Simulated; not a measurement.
# Angle-resolved view of monolayer SnO, strain +4 %, part 2 of 3

Aim: the bands that angle-resolved photoemission would see on monolayer SnO, strain +4 %, and the vacuum level. Spin–orbit coupling is left out of the bands unless a step names it.

DFT, PBEsol, plane-wave PAW, scalar-relativistic; PAW set soft_1.

So far, gap on the k-mesh (eV): step 2 (relaxing the atoms) 2.36.

### Step 3. Bands by layer

The main run: bands along the zone's path, the projected DOS and the planar potential.

Contents of input.yaml:

```yaml
crystal:
  lattice:
    - [3.9505765855, 0.0, 0.0]
    - [0.5282913303, 3.915094332, 0.0]
    - [0.0, 0.0, 17.73552]
  atoms:
    - { symbol: Sn, position: [0.0144514912, 0.0144514912, 0.5639186245] }
    - { symbol: O, position: [1.0145382046, 0.5143636273, 0.5009537103] }
    - { symbol: O, position: [0.5143636273, 1.0145382046, 0.5009537103] }
    - { symbol: Sn, position: [0.5156466769, 0.5156466769, 0.4379358969] }
kpoints:
  mp_grid: { grid: [8, 8, 1] }
scf:
  occupations: { method: fermi_dirac, width: 0.02 }
  n_extra_bands: 8
hamiltonian:
  xc: pbesol
  pseudopotentials: { kind: paw, paw: { folder: soft_1 }, xc_functional: pbe }
output:
  forces: true
  write_potential: true
  volumetric_format: []
  dos:
    projected: true
    de: 0.05
    e_range: [-30, 12]
    method: { smearing: { sigma: 0.12, scheme: gaussian } }
  eigenstates:
    kpoints:
      - [0.5, 0.0, 0.0]
      - [0.45833333, 0.0, 0.0]
      - [0.41666667, 0.0, 0.0]
      - [0.375, 0.0, 0.0]
      - [0.33333333, 0.0, 0.0]
      - [0.29166667, 0.0, 0.0]
      # [... 38 more points ...]
      - [0.05555556, -0.05555556, 0.0]
      - [0.02777778, -0.02777778, 0.0]
    e_range: [-8.0, 6.0]
    unfold:
      supercell_matrix: [[1, 0, 0], [0, 1, 0], [0, 0, 1]]
      layers:
        axis: 3
        edges: [0.2124, 0.45369, 0.467097, 0.534758, 0.54739, 0.789455]
```

The run is started by

```
dft run input.yaml --threads 4 --pin off --max-ram 11264MiB --backend cpu --events-out ev --progress --plain --runs-dir out
```

Numbers of over 12 decimals in the logs are rounded to 6 here.

The log of the run:

```text
[...]
Crystal: 4 atoms, lattice volume = 274.313 Å³
Basis set: ecut = 420 eV, 5399 PW (Γ), exchange–correlation on 54×54×240 points (8 copies of the dense FFT grid, shifted against one another)
Bands: 28, of which v1, the nominal top of the filled ones, is band 20 counted from 1 (19 counted from 0)
Symmetry: 2 space group operations
[...]
k-points: 21 of 64 (time reversal used)
[...]
SCF iter   1: F=—  HF=-13024.625265 eV  |F-HF|=—  |Δ(HF+E_count)|=         —  Δρ=6.68e-2  dr2=1.54e1  ethr=3.10e-3  ⟨swp⟩=7.8  Hψ=3016  notcnv=0
[...]
SCF iter  10: F=-13020.847080 eV  HF=-13020.847080 eV  |F-HF|=1.56e-8  |Δ(HF+E_count)|=   1.45e-8  Δρ=2.66e-6  dr2=2.46e-8  ethr=2.50e-10  ⟨swp⟩=17.7  Hψ=5568  notcnv=0
SCF 1 converged in 10 iterations: F = -13020.847080 eV  dr2 = 2.46e-8
[...]
NSCF: frozen V_eff on 46 k-points
[...]
SCF converged after 10 iterations
Free energy (F): -13020.847080 eV
[...]
Internal energy: -13020.847080 eV  (E = F + TS)
E sigma→0 (E₀):  -13020.847080 eV
Fermi energy:    -0.365060 eV
[...]
--- Forces (eV/Å), atoms counted from 1 ---
  atom   1  Sn     0.00337868     0.00295339     0.03707606
  atom   2  O      0.00245433     0.00529060    -0.00513595
  atom   3  O      0.00557129     0.00172480    -0.00513595
  atom   4  Sn    -0.01140409    -0.00996861    -0.02685863
  max |Σ_I F_I| component: 5.45e-5 eV/Å
--- Band table (eV; the first three rows and the last of 21) ---
  k-point 0: bands = [... 16 lower, -4.4301, -3.6779, -2.7180, -1.6399, 0.8049, 0.8890, 3.4188, 3.4302, ... 4 higher]
  k-point 1: bands = [... 16 lower, -4.2630, -3.8132, -2.8214, -1.6287, 1.1398, 1.2200, 2.9632, 3.6325, ... 4 higher]
  k-point 2: bands = [... 16 lower, -4.2168, -4.0920, -2.9469, -1.6430, 1.8626, 1.9425, 2.2689, 3.4372, ... 4 higher]
  k-point 20: bands = [... 16 lower, -3.4293, -2.7925, -2.2895, -2.1819, 1.2978, 1.3746, 3.4085, 3.7279, ... 4 higher]
```

The job ended after 13 s (4 threads of Arm Neoverse V1, shared host; peak memory 0.63 GiB; 51 s of CPU time).

This step gave:

* free energy: -13020.8471 eV
* Fermi energy: -0.3651 eV
* gap on the k-mesh: 2.380 eV
* zero of energy: valence-band maximum
* share of occupied states in no projected shell: 0.0031 of the occupied states in the window
* ionisation potential, upper face: 5.157 eV
* upper vacuum level less the lowest empty level (Kohn–Sham affinity): 2.801 eV
* ionisation potential, lower face: 5.157 eV
* gap on the path: 2.356 eV

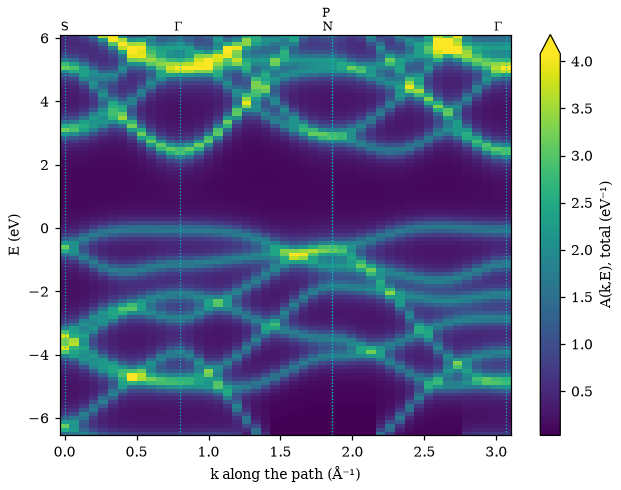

A(k,E), total over k along the path and E. Zero: valence-band maximum.

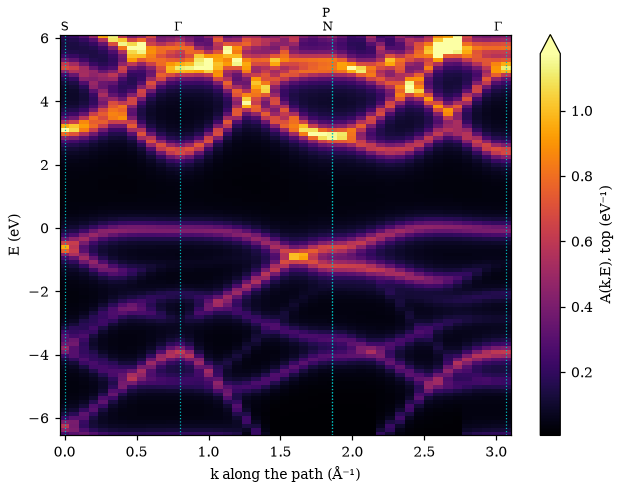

A(k,E), top over k along the path and E. Zero: valence-band maximum.

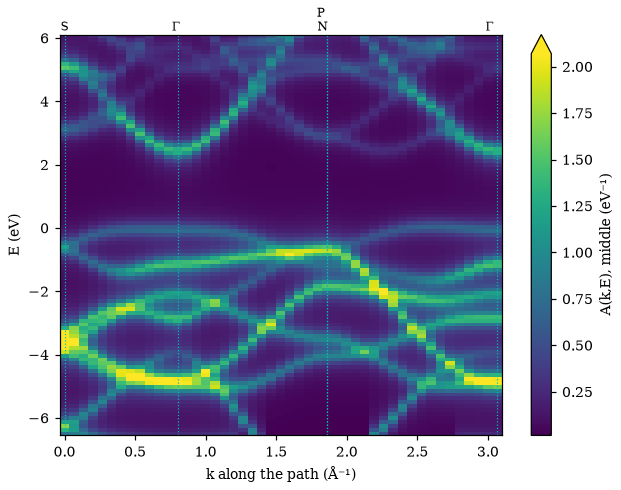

A(k,E), middle over k along the path and E. Zero: valence-band maximum.

Peaks of A(k,E) at the labelled points: for each region the eleven nearest the zero at most, each over 6 % of that point's highest, and the highest may be left out; weight and spread sum the levels within three half widths or 0.3 eV, so near peaks share levels. Peaks of the spectral function, the first 40 of 91 rows:

| point | weight on | E (eV) | A (1/eV) | weight near the peak | rms spread of levels (eV) |
| --- | --- | --- | --- | --- | --- |
| S | total | -6.25 | 3.219 | 2 | 0.004 |
| S | total | -3.79 | 3.84 | 4 | 0.207 |
| S | total | -3.41 | 3.84 | 4 | 0.207 |
| S | total | -0.61 | 3.231 | 2 | 0.002 |
| S | total | 3.11 | 3.236 | 2 | 0.004 |
| S | total | 5.11 | 3.277 | 2 | 0.002 |
| S | top | -6.25 | 0.587 | 0.366 | 0.004 |
| S | top | -3.81 | 0.486 | 0.404 | 0.193 |
| S | top | -3.45 | 0.304 | 0.404 | 0.193 |
| S | top | -0.61 | 0.963 | 0.6 | 0.002 |
| S | top | 3.13 | 1.192 | 0.742 | 0.003 |
| S | top | 5.11 | 0.71 | 0.425 | 0.002 |
| S | middle | -6.25 | 1.712 | 1.061 | 0.004 |
| S | middle | -3.79 | 2.435 | 2.791 | 0.205 |
| S | middle | -3.41 | 2.907 | 2.791 | 0.205 |
| S | middle | -0.61 | 1.168 | 0.717 | 0.002 |
| S | middle | 3.11 | 0.71 | 0.431 | 0.004 |
| S | middle | 5.11 | 1.618 | 1.005 | 0.002 |
| Γ | total | -4.85 | 2.867 | 2 | 0.08 |
| Γ | total | -3.93 | 1.837 | 1 | 0 |
| Γ | total | -2.85 | 1.825 | 1 | 0 |
| Γ | total | -2.11 | 1.828 | 1 | 0 |
| Γ | total | -1.15 | 1.769 | 1 | 0 |
| Γ | total | -0.07 | 1.711 | 1 | 0 |
| Γ | total | 2.43 | 3.111 | 2 | 0.042 |
| Γ | total | 5.03 | 4.17 | 3 | 0.103 |
| Γ | total | 5.71 | 2.311 | 3 | 0.427 |
| Γ | top | -4.83 | 0.225 | 0.137 | 0.08 |
| Γ | top | -3.93 | 0.619 | 0.377 | 0 |
| Γ | top | -2.85 | 0.103 | 0.041 | 0 |
| Γ | top | -2.11 | 0.17 | 0.093 | 0 |
| Γ | top | -1.13 | 0.072 | 0.027 | 0 |
| Γ | top | -0.07 | 0.414 | 0.252 | 0 |
| Γ | top | 2.41 | 0.714 | 0.459 | 0.042 |
| Γ | top | 5.03 | 1.121 | 0.791 | 0.101 |
| Γ | top | 5.71 | 0.81 | 0.869 | 0.386 |
| Γ | middle | -4.85 | 2.186 | 1.562 | 0.08 |
| Γ | middle | -3.93 | 0.501 | 0.199 | 0 |
| Γ | middle | -2.85 | 1.492 | 0.856 | 0 |
| Γ | middle | -2.11 | 1.217 | 0.654 | 0 |

The DOS has structure finer than the step of the table below, so its rows give means over 2 eV, whole bins alone (the curve runs from -22.5 to 5.89 eV). Peaks (eV: height): total -20.3: 65.8; O 2p -4.9: 2.10, -4.0: 2.21, -3.3: 2.63, -2.3: 2.36; Sn 5s -6.7: 1.94, -1.2: 0.697, -0.6: 0.930, -0.1: 0.915; Sn 5p -0.1: 0.950, 3.1: 2.44, 3.5: 2.40, 5.1: 3.84; O 2s -20.6: 1.08, -17.7: 1.41, -17.3: 2.11, -16.8: 2.13.

DOS against E, zero at the valence-band maximum; means over each step; values in states/eV/cell:

| E (eV) | total | O 2p | Sn 5s | Sn 5p | O 2s | Sn 4d |
| --- | --- | --- | --- | --- | --- | --- |
| -20 | 10.00 | 0.0264 | 0.00525 | 0.0223 | 0.155 | 9.79 |
| -18 | 1.22 | 0.00536 | 0.0713 | 0.169 | 0.869 | 0.105 |
| -16 | 0.777 | 0.00201 | 0.00511 | 0.0558 | 0.637 | 0.0750 |
| -14 | 0 | 0 | 0 | 0 | 0 | 0 |
| -12 | 0 | 0 | 0 | 0 | 0 | 0 |
| -10 | 0 | 0 | 0 | 0 | 0 | 0 |
| -8 | 0.494 | 0.243 | 0.226 | 0.0162 | 0.00659 | 0.00139 |
| -6 | 1.35 | 0.620 | 0.632 | 0.0367 | 0.0515 | 0.00310 |
| -4 | 2.59 | 1.83 | 0.179 | 0.496 | 0.0437 | 0.0113 |
| -2 | 2.17 | 1.58 | 0.223 | 0.322 | 0.0227 | 0.00799 |
| 0 | 1.40 | 0.652 | 0.363 | 0.365 | 0.00225 | 0.00129 |
| 2 | 0.582 | 0.0354 | 0.0293 | 0.436 | 0.0521 | 2.5e-4 |
| 4 | 2.44 | 0.345 | 0.134 | 1.61 | 0.115 | 0.00183 |

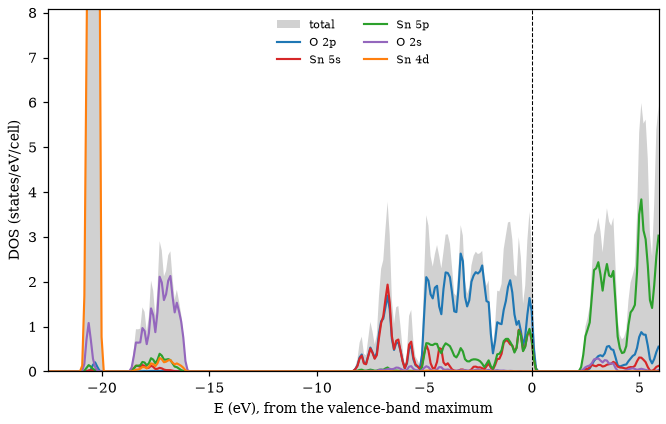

DOS, plotted against E. The peaks of deep states run off the scale.

Simulated valence spectra by photon energy, shown to 13 eV, since a deeper line would dwarf them at some energies; the 100 % can be that line's tail at the edge; this run's widths, added to any smearing of the DOS itself: Gaussian 0.15 eV, Lorentzian 0.2 eV plus 0.08 an eV of depth. The intensity by binding energy, zero at the valence-band maximum; values in % of the maximum within 13 eV:

| binding energy (eV) | 21.2 eV | 150 eV | 1486.7 eV | 8047.8 eV | 9251.7 eV |
| --- | --- | --- | --- | --- | --- |
| 0 | 54.3 | 54.7 | 79.6 | 77.5 | 77.4 |
| 2 | 71.7 | 72.4 | 47.8 | 28.2 | 27.5 |
| 4 | 90.8 | 91.3 | 71.6 | 45.0 | 43.8 |
| 6 | 27.4 | 35.6 | 63.1 | 57.2 | 57.7 |
| 8 | 13.0 | 16.8 | 41.4 | 29.8 | 29.7 |
| 10 | 1.75 | 4.19 | 30.3 | 7.89 | 7.09 |
| 12 | - | 4.68 | 44.6 | 9.20 | 7.89 |

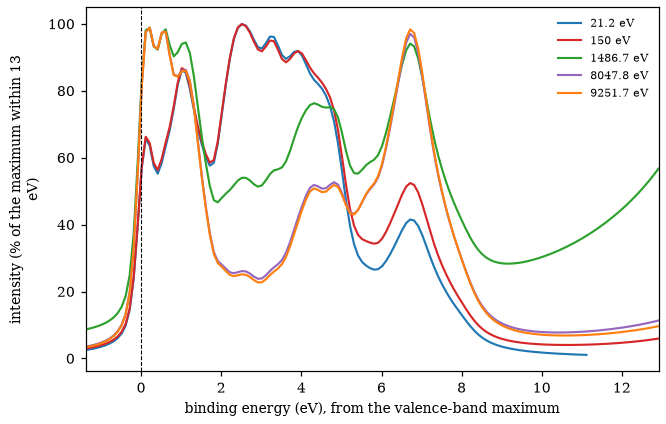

Intensity against binding energy.

Maxima picked by a test of local sharpness, so broad peaks and shoulders can be missing; peaks within 0.45 eV of a curve's cut are left out. Valence peaks, by row:

| photon energy (eV) | binding energy (eV) | height (% of the maximum within 13 eV) | main shell | its share (%) |
| --- | --- | --- | --- | --- |
| 21.2 | 6.74 | 41.64 | O 2p | 98.29 |
| 21.2 | 3.89 | 92.04 | O 2p | 94.04 |
| 21.2 | 3.24 | 96.52 | O 2p | 95.54 |
| 21.2 | 2.54 | 100 | O 2p | 96.92 |
| 21.2 | 1.04 | 86.62 | O 2p | 91.79 |
| 21.2 | 0.1396 | 66.36 | O 2p | 87.76 |
| 150 | 20.34 | 136.8 | Sn 4d | 89.23 |
| 150 | 17.14 | 79.77 | O 2s | 83.83 |
| 150 | 6.74 | 52.51 | O 2p | 76.22 |
| 150 | 3.94 | 91.92 | O 2p | 91.74 |
| 150 | 3.24 | 95.31 | O 2p | 94.6 |
| 150 | 2.54 | 100 | O 2p | 94.76 |
| 150 | 1.04 | 87.24 | O 2p | 89.11 |
| 150 | 0.1396 | 66.98 | O 2p | 85 |
| 1487 | 20.34 | 3160 | Sn 4d | 99.24 |
| 1487 | 6.74 | 94.29 | Sn 5s | 67.11 |
| 1487 | 4.34 | 76.29 | Sn 5p | 28.05 |
| 1487 | 2.54 | 54.1 | O 2p | 28.32 |
| 1487 | 1.09 | 94.74 | Sn 5s | 45.54 |
| 1487 | 0.5896 | 99.05 | Sn 5s | 51.18 |
| 1487 | 0.1896 | 100 | Sn 5s | 51.13 |
| 8048 | 20.34 | 544.9 | Sn 4d | 98.42 |
| 8048 | 6.74 | 97.25 | Sn 5s | 93.19 |
| 8048 | 4.84 | 52.73 | Sn 5s | 63.4 |
| 8048 | 4.34 | 51.9 | Sn 5s | 57.47 |
| 8048 | 2.54 | 26.14 | Sn 5s | 46.71 |
| 8048 | 1.09 | 86.55 | Sn 5s | 71.41 |
| 8048 | 0.5896 | 98.8 | Sn 5s | 73.49 |
| 8048 | 0.1896 | 100 | Sn 5s | 73.22 |
| 9252 | 20.34 | 448.8 | Sn 4d | 98.24 |
| 9252 | 6.74 | 98.6 | Sn 5s | 94.15 |
| 9252 | 4.84 | 51.93 | Sn 5s | 65.94 |
| 9252 | 4.34 | 50.85 | Sn 5s | 60.07 |
| 9252 | 2.54 | 25.16 | Sn 5s | 49.7 |
| 9252 | 1.09 | 86.31 | Sn 5s | 73.35 |
| 9252 | 0.5896 | 98.8 | Sn 5s | 75.26 |
| 9252 | 0.1896 | 100 | Sn 5s | 75 |

From the valence-band maximum. The planar mean, electrostatic potential by z:

| z (Å) | planar mean, electrostatic potential (eV) |
| --- | --- |
| 0 | 5.16 |
| 2 | 5.16 |
| 4 | 5.15 |
| 6 | 4.72 |
| 8 | -2.77 |
| 10 | -2.34 |
| 12 | 4.92 |
| 14 | 5.16 |
| 16 | 5.16 |

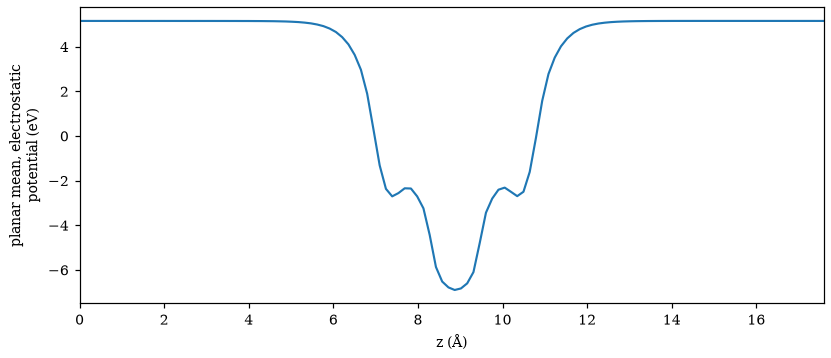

Planar mean, electrostatic potential, plotted against z.

The intensity has structure finer than the step of the table below, so its rows give means over 2 eV, whole bins alone (the curve runs from -22.5 to 1.39 eV). Peaks (eV: height): O K -6.7: 41.9, -2.5: 99.9, -1.0: 80.4; O K, E along x -6.8: 45.0, -2.5: 104, -1.1: 97.2; O K, E along y -6.8: 45.3, -2.5: 95.1, -1.1: 118; O K, E along z -6.7: 35.6, -3.4: 135, -0.1: 128.

Shapes are the site's partial DOS without matrix elements, which overweights lines from ligand s bands. The intensity by emission energy less the core level's binding energy, zero at the valence-band maximum; means over each step; values in % of the unpolarised maximum:

| emission energy less the core level's binding energy (eV) | O K | O K, E along x | O K, E along y | O K, E along z |
| --- | --- | --- | --- | --- |
| -20 | 0.883 | 0.983 | 0.966 | 0.700 |
| -18 | 0.515 | 0.615 | 0.631 | 0.300 |
| -16 | 0.428 | 0.494 | 0.506 | 0.283 |
| -14 | 0.454 | 0.497 | 0.486 | 0.380 |
| -12 | 0.744 | 0.826 | 0.795 | 0.612 |
| -10 | 1.80 | 2.13 | 1.99 | 1.27 |
| -8 | 15.3 | 19.7 | 18.0 | 8.14 |
| -6 | 34.6 | 38.5 | 38.8 | 26.4 |
| -4 | 83.2 | 70.8 | 69.4 | 109 |
| -2 | 79.7 | 88.7 | 90.1 | 60.4 |
| 0 | 36.2 | 27.2 | 30.8 | 50.6 |

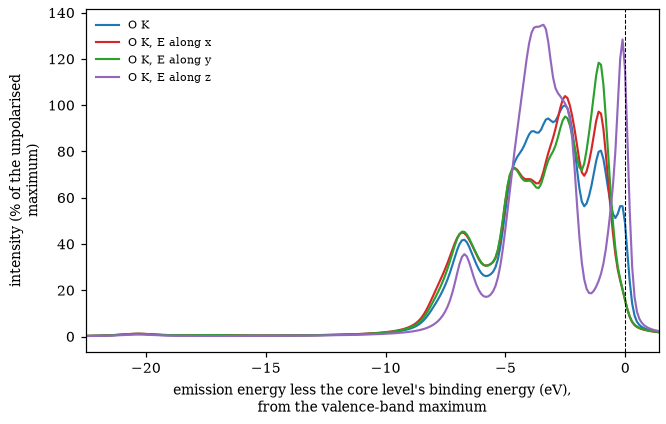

Intensity against emission energy less the core level's binding energy.

(Part 2 of 3 ends here.)

[Logs are printed without paths, hosts, clocks, repeated set-up lines and the standing remarks that a program may print on its own settings, such as how far it seeks lower states.]

[Hosts, paths, dates, database ids (printed as entryN), source tags and the programs' standing remarks are cut or masked in the printed files.]

[Maps of the electrostatic potential energy from the program leave out the sawtooth potential of an applied field or a dipole correction, so their vacuum need not be flat; work functions include it.]
